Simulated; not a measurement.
## Ti₂O: 6 runs along one coordinate

System: Ti₂O (P-3m1, 3 atoms in the cell).
Method: DFT PBE+U, scalar-relativistic, plane waves, PAW, PAW set soft_1, Ueff = 4 eV on Ti d, no spin polarisation.

The 6 runs differ only in the geometry, by a strain of the cell at fixed fractional positions. Against run 3, the strain is εxx = η and εyy = η. The structure derives from an entry of the Crystallography Open Database.

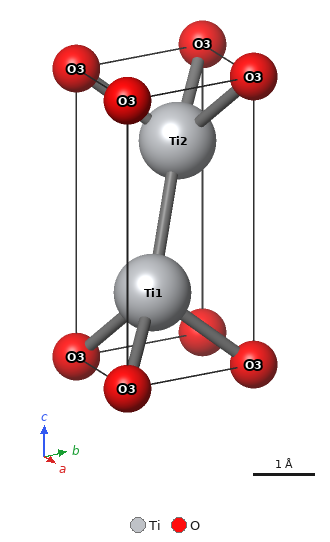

Figure 1. The structure of run 3 (ball-and-stick view of the cell of the calculation, seen slightly off an axis; atoms are numbered from 1 in the order of the input). An atom can appear more than once, as a periodic image.

### Input of run 3
```yaml
crystal:
  lattice:
    - [2.9938187652, 0.0, 0.0]
    - [-1.4969093826, 2.592723105, 0.0]
    - [0.0, 0.0, 4.806]
  atoms:
    - { symbol: Ti, position: [0.6666666667, 0.3333333333, 0.2688408498] }
    - { symbol: Ti, position: [0.3333333333, 0.6666666667, 0.7311591502] }
    - { symbol: O, position: [0.0, 0.0, 0.0] }
basis:
  ecutwfc: 520.0
kpoints:
  mp_grid: { grid: [15, 15, 8] }
hamiltonian:
  xc: pbe
  pseudopotentials: { kind: paw, paw: { folder: soft_1 } }
  hubbard: { sites: [{ species: Ti, l: d, u_eff: 4.0 }] }
scf:
  occupations: { method: gaussian, width: 0.15 }
output:
  forces: true
  stress: true
  eigenvalues: true
```

Command:
```bash
dft run input.yaml --threads 2 --pin off --max-ram 4096MiB --backend cpu --events-out ev --progress --plain --runs-dir out
```

Run 4 differs from it as follows:
```diff
-    - [2.9938187652, 0.0, 0.0]
-    - [-1.4969093826, 2.592723105, 0.0]
+    - [3.0637, 0.0, 0.0]
+    - [-1.53185, 2.6532420296, 0.0]
```

### Results, with one run withheld

```csv
run,strain parameter η (%),"free energy per atom, from the lowest run given (meV)",pressure (GPa)
1,−6.9984,215.26,39.00
2,−4.6669,94.75,24.32
3,0.0000,0.00,3.00
4,2.3342,?,?
5,4.6657,53.04,−10.38
6,7.0005,120.32,−14.94
```

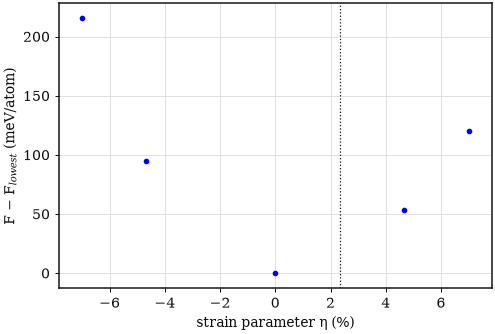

Figure 2. Free energy per atom of the runs given; the dotted line marks run 4.

What should run 4 give?

A cubic polynomial in the coordinate, fitted to the 5 runs given, misses them by at most 0.42 meV per atom. With x = η − 0.0002, it reads F = −0.42316 − 2.6047 x + 3.4303 x² − 0.085383 x³ (meV per atom). At run 4 it gives 11.10 meV per atom, and the run itself gives 11.21. The fit has its minimum at η = 0.3854 %.

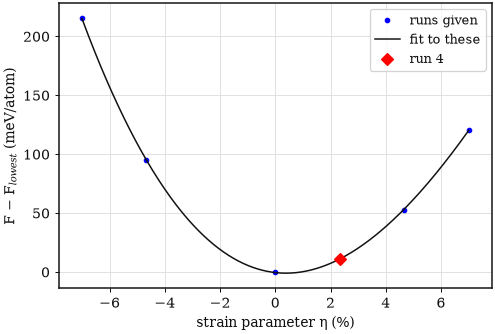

Figure 3. The fit and the withheld run.

### Output, shortened to warnings, some set-up lines, iterations and results (run 4)
```
Basis set: ecut = 520 eV, 1085 PW (Γ), exchange–correlation on 48×48×72 points (8 copies of the dense FFT grid, shifted against one another)
Symmetry: 12 space group operations
k-points: 192 of 1800
Initial density: superposition of atomic densities (chi_scale 0.1, normalization cell, long waves of neutral atoms under a Hubbard term (reshape's long-wave potential 0.13 eV rms, cloud 2.26 Å wide))
[...]
SCF iter   1: F=—  HF=-5564.254327 eV  |F-HF|=—  |Δ(HF+E_count)|=         —  Δρ=1.35e-1  dr2=1.40e1  ethr=3.10e-3  ⟨swp⟩=3.5  Hψ=13674  notcnv=0
SCF iter   2: F=—  HF=-5562.466608 eV  |F-HF|=—  |Δ(HF+E_count)|=    1.79e0  Δρ=5.49e-2  dr2=3.20e0  ethr=3.10e-3  ⟨swp⟩=2.8  Hψ=7587  notcnv=0
SCF iter   3: F=—  HF=-5561.640013 eV  |F-HF|=—  |Δ(HF+E_count)|=   8.27e-1  Δρ=2.68e-2  dr2=2.50e-1  ethr=3.10e-3  ⟨swp⟩=3.1  Hψ=8220  notcnv=0  defer=1
SCF iter   4: F=—  HF=-5561.591473 eV  |F-HF|=—  |Δ(HF+E_count)|=   4.85e-2  Δρ=1.01e-2  dr2=2.37e-2  ethr=8.34e-4  ⟨swp⟩=2.9  Hψ=8348  notcnv=0
SCF iter   5: F=—  HF=-5561.611774 eV  |F-HF|=—  |Δ(HF+E_count)|=   2.03e-2  Δρ=3.89e-3  dr2=2.38e-3  ethr=7.88e-5  ⟨swp⟩=2.1  Hψ=5880  notcnv=0
SCF iter   6: F=—  HF=-5561.619048 eV  |F-HF|=—  |Δ(HF+E_count)|=   7.27e-3  Δρ=2.00e-3  dr2=8.62e-4  ethr=7.92e-6  ⟨swp⟩=2.1  Hψ=6540  notcnv=0
SCF iter   7: F=—  HF=-5561.621164 eV  |F-HF|=—  |Δ(HF+E_count)|=   2.12e-3  Δρ=7.70e-4  dr2=1.27e-4  ethr=2.87e-6  ⟨swp⟩=2.1  Hψ=6315  notcnv=0
SCF iter   8: F=—  HF=-5561.621432 eV  |F-HF|=—  |Δ(HF+E_count)|=   2.68e-4  Δρ=1.59e-4  dr2=6.42e-6  ethr=4.24e-7  ⟨swp⟩=2.2  Hψ=6758  notcnv=0
SCF iter   9: F=—  HF=-5561.621443 eV  |F-HF|=—  |Δ(HF+E_count)|=   1.10e-5  Δρ=4.39e-5  dr2=7.54e-7  ethr=2.14e-8  ⟨swp⟩=2.1  Hψ=6606  notcnv=0
SCF iter  10: F=—  HF=-5561.621443 eV  |F-HF|=—  |Δ(HF+E_count)|=   2.45e-7  Δρ=2.59e-5  dr2=1.99e-7  ethr=3.33e-10  ⟨swp⟩=8.6  Hψ=18730  notcnv=0
SCF iter  11: F=-5561.621443 eV  HF=-5561.621443 eV  |F-HF|=5.39e-9  |Δ(HF+E_count)|=   2.54e-8  Δρ=5.36e-6  dr2=8.89e-9  ethr=3.33e-10  ⟨swp⟩=4.4  Hψ=11625  notcnv=0
SCF 1 converged in 11 iterations: F = -5561.621443 eV  dr2 = 8.89e-9
SCF converged after 11 iterations
Free energy (F): -5561.621443 eV
Harris-Foulkes:  -5561.621443 eV  (|F-HF|=5.39e-9)
Internal energy: -5561.607912 eV  (E = F + TS)
E sigma→0 (E₀):  -5561.614677 eV
Entropy (-TS):   -0.013531 eV (-4.510 meV/atom)
Fermi energy:    14.684462 eV
--- Per-component energies (eV) ---
  E_band       = -297.393265
  E_kinetic    = 726.360324
  E_local      = -1953.883484  (includes V_loc(G=0)·N_el)
  E_nonlocal   = 171.437305
  E_hartree    = 761.918725
  E_xc         = -304.114076
  E_vxc        = -382.635580  (∫ρ·V_xc dr)
  E_hubbard    = 7.878267  (on-site DFT+U / exact-exchange correction)
  E_vhub       = 4.697196  (the Hubbard potential's part of the band-sum identity)
  E_paw        = -2244.886818  (= ΣΔE_a)
  E_vpaw       = -387.206995  (= ΣTr[D̂ρ^β])
  E_aug_tail   = 0.000165  (compensation charges beyond the density's cutoff)
  E_ewald      = -2726.318320
  E_smearing   = -0.013531  (= −TS)
  E_closure    = 0.000000  (closes the sum)
  Σ components = -5561.621443   (vs F -5561.621443, Δ=0.00e0)
--- Forces (eV/Å), atoms counted from 1 ---
  atom   1  Ti    -0.00000000    -0.00000000    -0.27917617
  atom   2  Ti     0.00000000     0.00000000     0.27917617
  atom   3  O     -0.00000000    -0.00000000     0.00000000
  max |Σ_I F_I| component: 5.55e-17 eV/Å
--- Stress (GPa, compression-positive) ---
       -7.417037       0.000000       0.000000
        0.000000      -7.417037       0.000000
        0.000000      -0.000000       1.327458
  P = ⅓ Tr σ = -4.5022 GPa (-45.022 kbar)
Occupation matrices written to [file]
```

Time and hardware: 6 timed runs behind this (PBE+U single point; inputs of 3 atoms) took 14 to 20 s of wall time each (median 15 s), on 2 threads of Arm Neoverse N1. The hosts were shared with other jobs. The program was a development build.
